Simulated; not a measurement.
# F_i in K₂TiF₆: formation energy and charge states

An F interstitial, placed in a void with 5 neighbours (F_i) in K₂TiF₆ (P3̄m1), in a supercell of 54 atoms. The total energies were computed with r²SCAN, at geometries from PBEsol. Formation energies are given with chemical potentials of the pure elements. For F this is the F-rich limit, where the defect costs the least; other conditions shift all charge states alike. The solid line is the lowest formation energy, dotted lines continue each charge state, and the slope is the charge.

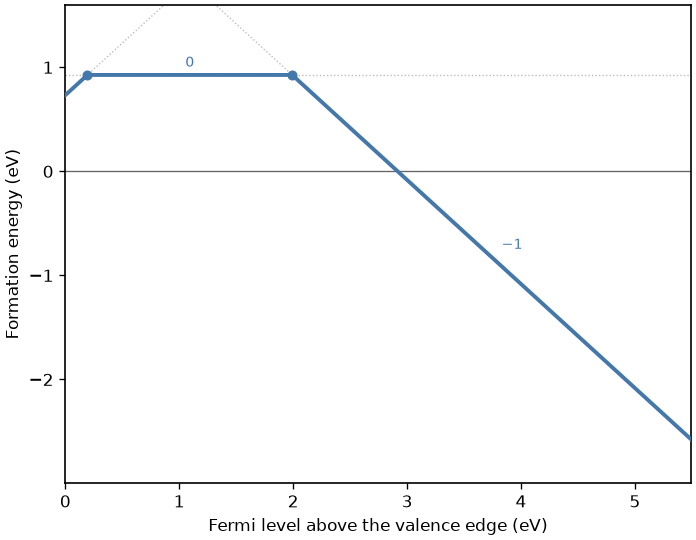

As the Fermi level rises through the gap, the lowest state goes +1 → 0 → −1. The transition levels are ε(+1/0) = 0.19 eV and ε(0/−1) = 1.99 eV, counted from the valence edge. ε(+1/0) lies so close to a band edge that a cell of 54 atoms can't tell it from a shallow level. The formation energy is negative above about 2.9 eV; the crystal would take up the defect until the Fermi level leaves that range.

Charge states from +1 to −1 were run. Only this site was run; in some charge states another one may be lower. Charged states carry corrections for the periodic images and the potential's zero, of up to 0.34 eV. The gap is 5.49 eV in r²SCAN, as a rule still less than the measured one.

Measured cost of this study's runs, whether or not they are used above, all on 4 threads of Arm Neoverse V1, shared host:

| run | level | formula | atoms | charge | k-mesh | cutoff | wall time |
| --- | --- | --- | --- | --- | --- | --- | --- |
| SCF | r2SCAN | K12Ti6F37 | 55 | -1 | 1×1×1 | 500 eV | 28 s |
| SCF | r2SCAN, spin-polarised | K12Ti6F37 | 55 | 0 | 1×1×1 | 500 eV | 92 s |
| SCF | r2SCAN | K12Ti6F37 | 55 | +1 | 1×1×1 | 500 eV | 31 s |
| SCF | r2SCAN, spin-polarised | K12Ti6F37 | 55 | +1 | 1×1×1 | 500 eV | 99 s |
| SCF | r2SCAN | K2TiF6 | 27 | 0 | 1×1×2 | 500 eV | 8.1 s |
| SCF and bands | r2SCAN | K2TiF6 | 9 | 0 | 6×6×6 | 500 eV | 20 s |
| place-levels (post-processing) | r2SCAN | K12Ti6F37 | 55 | 0 | – | – | 0.29 s |

Each time is that of one step. Some steps read the files of earlier runs, which need not all be listed here.
